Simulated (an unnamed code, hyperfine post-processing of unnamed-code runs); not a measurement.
# Hyperfine shifts in KCrF3 from spin-polarised DFT

Aim: the shifts that the unpaired electrons of Cr give to the NMR lines of 19F and 39K in KCrF3 at 298 K.

Method: DFT, r2SCAN, plane-wave PAW, default files (PAW set soft_2), collinear spin, scalar-relativistic, in the unnamed code.

**1. The starting structure**

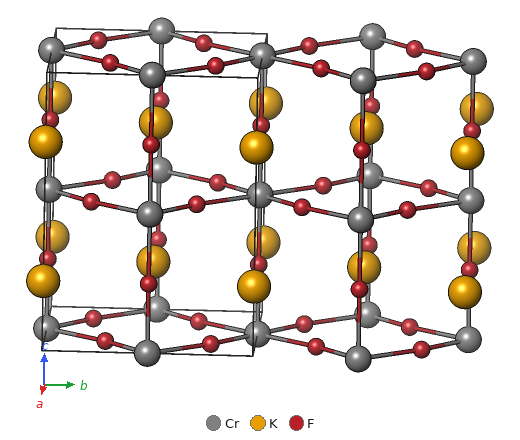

The starting structure, seen slightly off an axis (chromium grey, potassium orange, fluorine red). 1×2×1 cells are drawn. This picture shows the conventional cell, with its axes. Some periodic images of atoms are drawn too.

The cell is a computed entry of the Materials Project; it need not be the form that is stable at ambient conditions. The atoms were relaxed beforehand at this level of theory at fixed cell, with all moments parallel.

**2. The ferromagnetic state**

The hyperfine field is read from the state with all Cr moments parallel, which stands for the saturated paramagnet.

input.yaml

```yaml
crystal:
  lattice:
    - [-2.98420982, 2.99568479, 4.03840242]
    - [2.98420982, -2.99568479, 4.03840242]
    - [2.98420982, 2.99568479, -4.03840242]
  atoms:
    - { symbol: Cr, position: [0.5, 0.0, 0.5], spin: 4.0 }
    - { symbol: Cr, position: [0.0, 0.5, 0.5], spin: 4.0 }
    - { symbol: K, position: [0.25, 0.25, 0.0] }
    - { symbol: K, position: [0.75, 0.75, 0.0] }
    - { symbol: F, position: [0.25, 0.75, 0.5] }
    - { symbol: F, position: [0.75, 0.25, 0.5] }
    - { symbol: F, position: [0.2892613062, 0.7482345972, 0.0374959034] }
    - { symbol: F, position: [0.7107386938, 0.2517654028, 0.9625040966] }
    - { symbol: F, position: [0.2107386938, 0.2482345972, 0.458973291] }
    - { symbol: F, position: [0.7892613062, 0.7517654028, 0.541026709] }
magnetization:
  spin_polarized: true
kpoints:
  mp_grid: { grid: [5, 5, 5] }
scf:
  lower_state_search: "off"
  occupations: { method: fermi_dirac, width: 0.02 }
hamiltonian:
  xc: r2scan
output:
  efg:
    contact_densities: true
    quadrupole_moments_barn: { Cr: -0.15, K: 0.0603 }
  forces: false
  write_density: true
  write_potential: true
  elf: true
  volumetric_format: npy
```

The run is started by

```console
$ dft run input.yaml --threads 4 --pin off --max-ram 8192MiB --backend cpu --events-out ev --progress --plain --runs-dir out
```

Numbers of over 12 decimals in the logs are rounded to 6 here.

The program printed:

```text
[a pick of lines, long numbers rounded; other set-up, energy and force rows are left out]
Functional definition: r2SCAN
Crystal: 10 atoms, lattice volume = 144.409 Å³
Basis set: ecut = 500 eV, 3699 PW (Γ), exchange–correlation on 180×180×180 points (64 copies of the dense FFT grid, shifted against one another)
Symmetry: 8 space group operations
Magnetic group: BNS 72.539 (UNI 637), of the structure as read, at distance tolerance 5.2e-5 Å
k-points: 27 of 125
Functional: x = r2scan, c = r2scan; τ floored in thin density (d = 2e-4 eV/Å³)
SCF iter   1: F=-14688.348807 eV  HF=-14729.739653 eV  |F-HF|=4.14e1  |Δ(HF+E_count)|=         —  Δρ=1.20e-1 (↑1.20e-1 ↓7.87e-2)  dr2=4.49e1  dr2_τ=2.35e-1  dr2_m=1.68e0  M=8.000 μB ∫|m|=8.402 μB  β_m=0.30  ethr=3.10e-3  ⟨swp⟩=7.5  Hψ=12903  notcnv=0  defer=9
preconditioner: auto → Resta (q_TF=auto, 2.512 Å⁻¹)  ε∞=4.5  [insulator: Δε(μ)=0.083 eV  Ē_g=13.675 eV  σ=0.020 eV  W_gap=0.65  n_scr=42 (ndim 8)  ℏωp=25.5 eV  f_vac=0.007  D(μ)=0.74/eV (n_scr^D=0)  ε∞_Penn≈4.5]
SCF iter   2: F=-14718.402067 eV  HF=-14720.627409 eV  |F-HF|=2.23e0  |Δ(HF+E_count)|=    9.11e0  Δρ=4.00e-2 (↑4.00e-2 ↓1.97e-2)  dr2=3.88e0  dr2_τ=1.42e-1  dr2_m=5.20e-1  M=8.000 μB ∫|m|=8.211 μB  β_m=1.20  ethr=3.10e-3  ⟨swp⟩=3.7  Hψ=7159  notcnv=0  defer=319
SCF iter   3: F=-14719.674357 eV  HF=-14720.233331 eV  |F-HF|=5.59e-1  |Δ(HF+E_count)|=   3.94e-1  Δρ=1.82e-2 (↑1.66e-2 ↓1.82e-2)  dr2=1.67e0  dr2_τ=1.72e-2  dr2_m=5.14e-2  M=8.000 μB ∫|m|=8.117 μB  β_m=1.20  ethr=3.10e-3  ⟨swp⟩=3.4  Hψ=6418  notcnv=0  defer=313  κ⁻¹=1.0e0(r=1)
SCF iter   4: F=-14720.068786 eV  HF=-14720.251771 eV  |F-HF|=1.83e-1  |Δ(HF+E_count)|=   1.84e-2  Δρ=1.09e-2 (↑1.08e-2 ↓1.09e-2)  dr2=7.05e-1  dr2_τ=6.61e-3  dr2_m=7.75e-3  M=8.000 μB ∫|m|=8.092 μB  β_m=1.20  ethr=1.90e-3  ⟨swp⟩=3.3  Hψ=4764  notcnv=0  defer=295  κ⁻¹=2.2e-1(r=2)
SCF iter   5: F=-14720.232384 eV  HF=-14720.271384 eV  |F-HF|=3.90e-2  |Δ(HF+E_count)|=   1.96e-2  Δρ=5.67e-3 (↑5.15e-3 ↓5.67e-3)  dr2=1.90e-1  dr2_τ=2.17e-3  dr2_m=5.30e-4  M=8.000 μB ∫|m|=8.087 μB  β_m=1.20  ethr=8.01e-4  ⟨swp⟩=3.4  Hψ=6144  notcnv=0  defer=283  κ⁻¹=4.0e-2(r=3)
SCF iter   6: F=-14720.271600 eV  HF=-14720.274644 eV  |F-HF|=3.04e-3  |Δ(HF+E_count)|=   3.26e-3  Δρ=2.86e-3 (↑2.86e-3 ↓2.82e-3)  dr2=3.79e-2  dr2_τ=8.54e-4  dr2_m=2.64e-4  M=8.000 μB ∫|m|=8.088 μB  β_m=1.20  ethr=2.16e-4  ⟨swp⟩=3.5  Hψ=6452  notcnv=0  defer=275  κ⁻¹=2.7e-3(r=4)
SCF iter   7: F=-14720.276044 eV  HF=-14720.274742 eV  |F-HF|=1.30e-3  |Δ(HF+E_count)|=   9.80e-5  Δρ=1.26e-3 (↑1.26e-3 ↓1.19e-3)  dr2=6.66e-3  dr2_τ=1.65e-4  dr2_m=1.66e-4  M=8.000 μB ∫|m|=8.085 μB  β_m=1.20  ethr=4.31e-5  ⟨swp⟩=3.8  Hψ=5265  notcnv=0  defer=275  κ⁻¹=1.2e-3(r=5)
SCF iter   8: F=-14720.277416 eV  HF=-14720.276076 eV  |F-HF|=1.34e-3  |Δ(HF+E_count)|=   1.33e-3  Δρ=5.87e-4 (↑5.87e-4 ↓5.23e-4)  dr2=9.58e-4  dr2_τ=3.69e-5  dr2_m=1.23e-5  M=8.000 μB ∫|m|=8.086 μB  β_m=1.20  ethr=7.57e-6  ⟨swp⟩=2.8  Hψ=5092  notcnv=0  defer=275  κ⁻¹=5.3e-4(r=6)
SCF iter   9: F=-14720.277667 eV  HF=-14720.277148 eV  |F-HF|=5.19e-4  |Δ(HF+E_count)|=   1.07e-3  Δρ=3.91e-4 (↑3.91e-4 ↓3.53e-4)  dr2=3.44e-4  dr2_τ=1.56e-5  dr2_m=2.68e-6  M=8.000 μB ∫|m|=8.086 μB  β_m=1.20  ethr=1.09e-6  ⟨swp⟩=2.0  Hψ=5352  notcnv=0  defer=275  κ⁻¹=3.1e-5(r=7)
SCF iter  10: F=-14720.277717 eV  HF=-14720.277689 eV  |F-HF|=2.88e-5  |Δ(HF+E_count)|=   5.40e-4  Δρ=1.47e-4 (↑1.41e-4 ↓1.47e-4)  dr2=6.93e-5  dr2_τ=2.23e-6  dr2_m=1.01e-6  M=8.000 μB ∫|m|=8.087 μB  β_m=1.20  ethr=3.91e-7  ⟨swp⟩=2.0  Hψ=4848  notcnv=0  defer=275  κ⁻¹=1.1e-5(r=8)
SCF iter  11: F=-14720.277877 eV  HF=-14720.277866 eV  |F-HF|=1.04e-5  |Δ(HF+E_count)|=   1.78e-4  Δρ=5.51e-5 (↑4.40e-5 ↓5.51e-5)  dr2=7.08e-6  dr2_τ=2.52e-7  dr2_m=2.48e-7  M=8.000 μB ∫|m|=8.087 μB  β_m=1.20  ethr=7.88e-8  ⟨swp⟩=2.0  Hψ=5016  notcnv=0  defer=275  κ⁻¹=1.4e-5(r=8)
SCF iter  12: F=-14720.277880 eV  HF=-14720.277874 eV  |F-HF|=6.38e-6  |Δ(HF+E_count)|=   7.46e-6  Δρ=2.93e-5 (↑2.93e-5 ↓2.87e-5)  dr2=1.88e-6  dr2_τ=8.26e-8  dr2_m=1.28e-8  M=8.000 μB ∫|m|=8.087 μB  β_m=1.20  ethr=8.04e-9  ⟨swp⟩=2.0  Hψ=5082  notcnv=0  defer=275  κ⁻¹=3.6e-6(r=8)
SCF iter  13: F=-14720.277881 eV  HF=-14720.277879 eV  |F-HF|=2.26e-6  |Δ(HF+E_count)|=   4.98e-6  Δρ=1.89e-5 (↑1.89e-5 ↓1.75e-5)  dr2=8.98e-7  dr2_τ=3.14e-8  dr2_m=2.77e-9  M=8.000 μB ∫|m|=8.087 μB  β_m=1.20  ethr=2.13e-9  ⟨swp⟩=2.0  Hψ=4802  notcnv=0  defer=275  κ⁻¹=1.7e-6(r=8)
SCF iter  14: F=-14720.277881 eV  HF=-14720.277881 eV  |F-HF|=5.90e-8  |Δ(HF+E_count)|=   2.49e-6  Δρ=6.99e-6 (↑5.93e-6 ↓6.99e-6)  dr2=2.12e-7  dr2_τ=3.73e-9  dr2_m=2.07e-9  M=8.000 μB ∫|m|=8.087 μB  β_m=1.20  ethr=1.02e-9  ⟨swp⟩=2.0  Hψ=5039  notcnv=0  defer=275  κ⁻¹=1.9e-6(r=8)
SCF iter  15: F=-14720.277881 eV  HF=-14720.277881 eV  |F-HF|=2.84e-8  |Δ(HF+E_count)|=   9.32e-8  Δρ=3.58e-6 (↑3.58e-6 ↓2.58e-6)  dr2=6.29e-8  dr2_τ=8.60e-10  dr2_m=1.69e-9  M=8.000 μB ∫|m|=8.087 μB  ethr=1.14e-10  ⟨swp⟩=10.9  Hψ=11728  notcnv=0
SCF 1 converged in 15 iterations: F = -14720.277881 eV  dr2 = 6.29e-8
SCF converged after 15 iterations
Magnetization: 8.0000 μB (48.0000 up, 40.0000 down)
Absolute magnetization: 8.0943 μB (∫|ρ↑−ρ↓|, with the PAW one-centre terms)
Per-site moments (μB) at R_I (Å): [(3.102448, 0.809607), (3.102448, 0.809607), (0.00164261, 1.156944), (0.00164261, 1.156944), (0.027059, 0.832920), (0.027059, 0.832920), (0.035322, 0.809607), (0.035322, 0.809607), (0.035322, 0.809607), (0.035322, 0.809607)]
Free energy (F): -14720.277881 eV
Fermi energy:    8.363789 eV
--- PAW observables at the nuclei: V_zz in 10²¹ V/m², potentials from the cell's mean, atoms counted from 1 ---
  atom   1  Cr V_zz =    -4.582872   η = 0.4835   by run symmetry: allowed   C_q = +16.6220 MHz
            electrostatic potential = -2856.057023 V   contact ρ = 76225.999094 e/Å³   contact ρ_s (e/Å³): all electrons -2.446653, valence +5.260979
  atom   2  Cr V_zz =    -4.582872   η = 0.4835   by run symmetry: allowed   C_q = +16.6220 MHz
            electrostatic potential = -2856.057023 V   contact ρ = 76225.999094 e/Å³   contact ρ_s (e/Å³): all electrons -2.446653, valence +5.260979
  atom   3  K  V_zz =    -0.493768   η = 0.6683   by run symmetry: allowed   C_q = -0.7199 MHz
            electrostatic potential = -2065.118173 V   contact ρ = 34722.563499 e/Å³   contact ρ_s (e/Å³): all electrons +0.011814, valence +0.012367
  atom   4  K  V_zz =    -0.493768   η = 0.6683   by run symmetry: allowed   C_q = -0.7199 MHz
            electrostatic potential = -2065.118173 V   contact ρ = 34722.563499 e/Å³   contact ρ_s (e/Å³): all electrons +0.011814, valence +0.012367
  atom   5  F  V_zz =    +8.351737   η = 0.0231   by run symmetry: allowed
            electrostatic potential = -737.016031 V   contact ρ = 3119.304237 e/Å³   contact ρ_s (e/Å³): all electrons +0.225608, valence +0.311944
  atom   6  F  V_zz =    +8.351737   η = 0.0231   by run symmetry: allowed
            electrostatic potential = -737.016031 V   contact ρ = 3119.304237 e/Å³   contact ρ_s (e/Å³): all electrons +0.225608, valence +0.311944
  atom   7  F  V_zz =    +6.773067   η = 0.0586   by run symmetry: allowed
            electrostatic potential = -737.451078 V   contact ρ = 3120.045990 e/Å³   contact ρ_s (e/Å³): all electrons +0.931548, valence +1.050756
  atom   8  F  V_zz =    +6.773067   η = 0.0586   by run symmetry: allowed
            electrostatic potential = -737.451078 V   contact ρ = 3120.045990 e/Å³   contact ρ_s (e/Å³): all electrons +0.931548, valence +1.050756
  atom   9  F  V_zz =    +6.773067   η = 0.0586   by run symmetry: allowed
            electrostatic potential = -737.451078 V   contact ρ = 3120.045990 e/Å³   contact ρ_s (e/Å³): all electrons +0.931548, valence +1.050756
  atom  10  F  V_zz =    +6.773067   η = 0.0586   by run symmetry: allowed
            electrostatic potential = -737.451078 V   contact ρ = 3120.045990 e/Å³   contact ρ_s (e/Å³): all electrons +0.931548, valence +1.050756
--- Band table (eV; the first three rows and the last of 54) ---
  k-point 0 ↑: bands = ["-68.0320", "-68.0316", "-38.3587", "-38.3448", "-38.2981", "-38.2979", "-38.2110", "-38.2109", "-24.5366", "-24.5040", "-19.0344", "-18.7791", "-18.5109", "-18.3886", "-18.3520", "-18.3439", "-7.3760", "-7.3671", "-7.3647", "-7.2655", "-7.2574", "-7.2183", "-1.2677", "-0.2044", "-0.0143", "0.0493", "0.0826", "0.0894", "0.1871", "0.2335", "0.4607", "1.3877", "1.4171", "1.5914", "1.7335", "1.7445", "1.7848", "1.8930", "1.9247", "1.9908", "5.8430", "5.8661", "6.1306", "6.8894", "6.9038", "6.9425", "7.3603", "7.4924", "9.2372", "10.1178", "10.2190", "12.9323", "12.9759", "13.0759", "13.1467", "13.1606", "15.3345", "15.5020"]
  k-point 1 ↑: bands = ["-68.0319", "-68.0317", "-38.3587", "-38.3447", "-38.2980", "-38.2979", "-38.2110", "-38.2109", "-24.5323", "-24.5061", "-19.0239", "-18.7817", "-18.4924", "-18.4286", "-18.3538", "-18.3434", "-7.3547", "-7.3484", "-7.3116", "-7.2643", "-7.2511", "-7.2097", "-1.1790", "-0.1532", "-0.0313", "-0.0280", "0.0159", "0.1900", "0.2250", "0.3596", "0.5915", "1.2192", "1.3390", "1.4834", "1.4876", "1.6232", "1.6788", "1.8117", "1.8196", "1.9615", "5.8569", "6.0130", "6.2939", "6.7912", "6.8288", "6.9284", "7.4389", "7.6891", "9.1926", "10.1657", "10.3901", "13.1360", "13.2243", "13.3186", "13.5208", "13.5257", "15.0127", "15.2431"]
  k-point 2 ↑: bands = ["-68.0319", "-68.0317", "-38.3588", "-38.3446", "-38.2981", "-38.2980", "-38.2109", "-38.2109", "-24.5254", "-24.5095", "-19.0091", "-18.7858", "-18.4870", "-18.4594", "-18.3594", "-18.3462", "-7.3198", "-7.3197", "-7.2652", "-7.2381", "-7.2213", "-7.1958", "-1.0808", "-0.2324", "-0.1841", "-0.0974", "0.0720", "0.2667", "0.4583", "0.7091", "0.7751", "0.9201", "1.1864", "1.2986", "1.3323", "1.4670", "1.4924", "1.5535", "1.6367", "1.9516", "5.8631", "6.2217", "6.5464", "6.6245", "6.7351", "6.9266", "7.4249", "7.6931", "8.9162", "10.2000", "11.7211", "13.1829", "13.5123", "13.6347", "14.2146", "14.3777", "14.3822", "15.1088"]
  k-point 26 ↓: bands = ["-63.1890", "-63.1889", "-34.0385", "-34.0378", "-33.6156", "-33.5852", "-32.6405", "-32.6398", "-24.5157", "-24.5152", "-18.9071", "-18.6951", "-18.5221", "-18.3173", "-18.2569", "-18.2540", "-7.2997", "-7.2774", "-7.2669", "-7.2409", "-7.2260", "-7.1695", "-0.6442", "-0.2429", "0.2966", "0.3557", "0.5162", "0.6502", "0.6577", "0.6687", "0.8496", "1.1264", "1.1421", "1.3036", "1.4442", "1.5712", "1.5944", "1.6627", "1.8051", "2.0533", "11.0375", "11.0563", "11.1863", "11.2052", "11.4528", "11.5134", "11.6573", "11.8781", "12.0666", "12.7239", "12.7756", "13.5623", "14.0281", "14.0288", "14.3748", "14.7554", "14.7946", "15.1874"]
```

The job ended after 29 s (4 threads of Arm Neoverse V1, shared host; peak memory 1.2 GiB; 1.8 min of CPU time).

The cell holds 8.00 μB on 2 Cr, so S = 2.00. The contact field is B = (2μ₀/3) μB ρ_s, 7.769 T for 1 e/Å³, and A_iso = γB/(2πS) sums over all ions. The valence part leaves out the polarisation of the shells that the files keep in the core (H has none; for Li and Na most or all inner electrons count as valence):

```csv
site,atom,atoms in cell,links to Cr,field (T),valence part (T),A_iso (MHz)
F(1),5,2,bonded to 2 Cr at 2.02 Å,1.75,2.42,35.1
F(2),7,4,bonded to 2 Cr at 1.96 to 2.28 Å,7.24,8.16,145
K,3,2,8 Cr through links of 84 to 90° (20) and 97° (4),0.0918,0.0961,0.0913
```

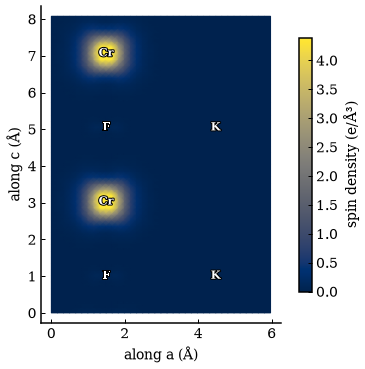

Spin density in the ac plane of the conventional cell at fractional y = 0.000, with atoms of Cr and K and F within 0.2 Å of it. The map starts off the cell's origin, so that atoms lie inside it.

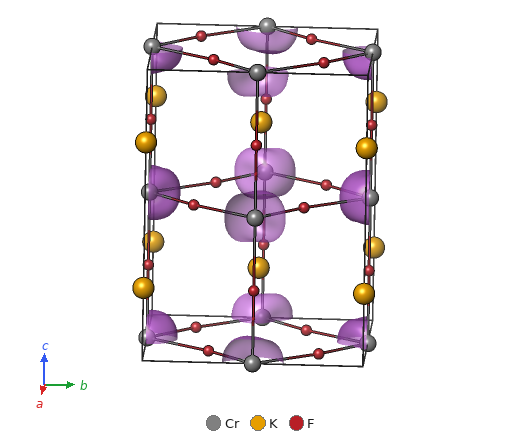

Surface of spin density = 0.41 e/Å³, which holds about 70 % of the integral of its size.

**3. One ion reversed at a time**

Above the ordering point the moments are not free: their couplings set the Weiss constant, which scales every shift. Reversing one ion measures these couplings, and shows at once how much of each shift that ion sends.

input.yaml, as its differences from that of step 2:

```diff
@@ -6,4 +6,4 @@
   atoms:
-    - { symbol: Cr, position: [0.5, 0.0, 0.5], spin: 4.0 }
-    - { symbol: Cr, position: [0.0, 0.5, 0.5], spin: 4.0 }
+    - { symbol: Cr, position: [0.5, 0.0, 0.5], spin: -3.1 }
+    - { symbol: Cr, position: [0.0, 0.5, 0.5], spin: 3.1 }
     - { symbol: K, position: [0.25, 0.25, 0.0] }
@@ -30,5 +30 @@
   forces: false
-  write_density: true
-  write_potential: true
-  elf: true
-  volumetric_format: npy
```

The program printed:

```text
[a pick of lines, long numbers rounded; other set-up, energy and force rows are left out]
[...]
atom   1  Cr V_zz =    -6.340600   η = 0.3492   by run symmetry: allowed   C_q = +22.9973 MHz
[...]
atom   2  Cr V_zz =    -6.340600   η = 0.3492   by run symmetry: allowed   C_q = +22.9973 MHz
[...]
atom   3  K  V_zz =    -0.489772   η = 0.6866   by run symmetry: allowed   C_q = -0.7141 MHz
[...]
atom   4  K  V_zz =    -0.489772   η = 0.6866   by run symmetry: allowed   C_q = -0.7141 MHz
[...]
atom   5  F  V_zz =    +8.207052   η = 0.0249   by run symmetry: allowed
[...]
atom   6  F  V_zz =    +8.207052   η = 0.0249   by run symmetry: allowed
[...]
atom   7  F  V_zz =    +6.269574   η = 0.0627   by run symmetry: allowed
[...]
atom   8  F  V_zz =    +6.269574   η = 0.0627   by run symmetry: allowed
[...]
atom   9  F  V_zz =    +6.269574   η = 0.0627   by run symmetry: allowed
[...]
atom  10  F  V_zz =    +6.269574   η = 0.0627   by run symmetry: allowed
[...]
```

The job ended after 32 s (4 threads; peak memory 1.3 GiB; 2.1 min of CPU time).

The parallel state has -14720.2779 eV at zero smearing. Each flip reverses one ion with all its periodic images. It gives an energy and, by half the change of the contact field, the share of that set of ions in each shift at 298 K (ppm; atoms of one site can get unlike shares):

```csv
atom reversed,energy (eV),change (meV),F(1),F(2),K
Cr1,-14720.1714,106.5,3950,2900 / 29700,207
```

In mean-field theory Θ = ΔE (S + 1) / (6 S k_B): Θ = 309 K. Couplings between an ion and its own images are missing, but in this cell they lie beyond the nearest magnetic neighbours. Θ = 0 is used for the shifts.

**4. The ladder of functionals**

Spin transfer to the ligands hangs on how far the functional delocalises the open shell, so other levels show how much the fields depend on it.

Contact fields (T) with all moments parallel; times on 4 threads of Arm Neoverse V1, shared host. Each level takes the cutoff that its files ask for.

| level | moment (μB) | time | F(1) | F(2) | K |
| --- | --- | --- | --- | --- | --- |
| r2SCAN | 8.00 | 29 s | 1.75 | 7.24 | 0.0918 |
| LDA +U Cr 4.5 eV | 8.00 | 11 s | -0.522 | 3.93 | 0.0145 |
| PBEsol +U Cr 2.5 eV | 8.00 | 12 s | 0.159 | 5.29 | 0.147 |

**5. Shifts at temperature**

The shift is δ = B · g μB (S + 1) / (3 k_B (T − Θ)) with g = 2; at 298 K and Θ = 0 K one tesla gives 4508 ppm. The anisotropy is a sum over point dipoles on the Cr ions, scaled alike; on atoms bound to Cr, spin in their own p shell adds an anisotropy that this leaves out.

```csv
site,nucleus,δ_iso (ppm),reduced anisotropy (ppm),asymmetry
F(1),19F,7900,7690,0.00
F(2),19F,32600,6730,0.01
K,39K,414,-122,0.16
```

The reduced anisotropy is δ_zz − δ_iso, with zz the principal value farthest from δ_iso. The Weiss constant adds its own doubt: exchange couplings from semilocal functionals can miss even their sign, and a Θ lower by 100 K would lower every shift by 25 %.

**6. Outcome**

```yaml
spin_of_cr: 2.00
weiss_constant_mean_field_rough_not_used: 309 K
19f_contact_shift_at_298_k_theta_0_k: 7900, 32600 ppm
39k_contact_shift_at_298_k_theta_0_k: 414 ppm
```

At 298 K the Cr moments shift 19F on F(1) by 7900 ppm, 19F on F(2) by 32600 ppm and 39K on K by 414 ppm, scaled with a pure Curie law. No measured Weiss constant is at hand, and the one from single flips is too rough to scale with, so the shifts are given for a pure Curie law; the couplings found are strong, so their size is uncertain by a factor of two or more. Over the levels shown that keep the moment, the field at F(1) runs from -0.522 T (LDA +U Cr 4.5 eV) to 1.75 T (r2SCAN); among the sites in the table it changes sign at F(1). On F(1) the levels differ even in sign, so neither size nor sign of that shift is settled. 2 further runs of this session (trial settings, or flips that did not finish) are not shown. All this holds only well above the ordering temperature and the strongest exchange, neither of which is computed. The orbital (chemical) shift and the pseudocontact shift from g anisotropy are not included. Couplings this strong may order the moments above this temperature, where no paramagnetic shift is seen. For anions bound to the magnetic ion the point-dipole anisotropy lacks the spin in their own p orbitals, and their lines are broad and relax fast. On F(1) total and valence fields differ by over a quarter of the total (by up to 0.38 times the total); that core part hangs on the functional and on the program's treatment of the cores, and where it exceeds the total neither size nor sign of the shift is settled. The dipole sum is for a spherical crystallite; bulk susceptibility, which broadens real lines, and quadrupolar couplings are left out.

[Logs are printed without paths, hosts, clocks, repeated set-up lines and the standing remarks that a program may print on its own settings, such as how far it seeks lower states.]

[Hosts, paths, dates, database ids (printed as entryN), source tags and the programs' standing remarks are cut or masked in the printed files.]
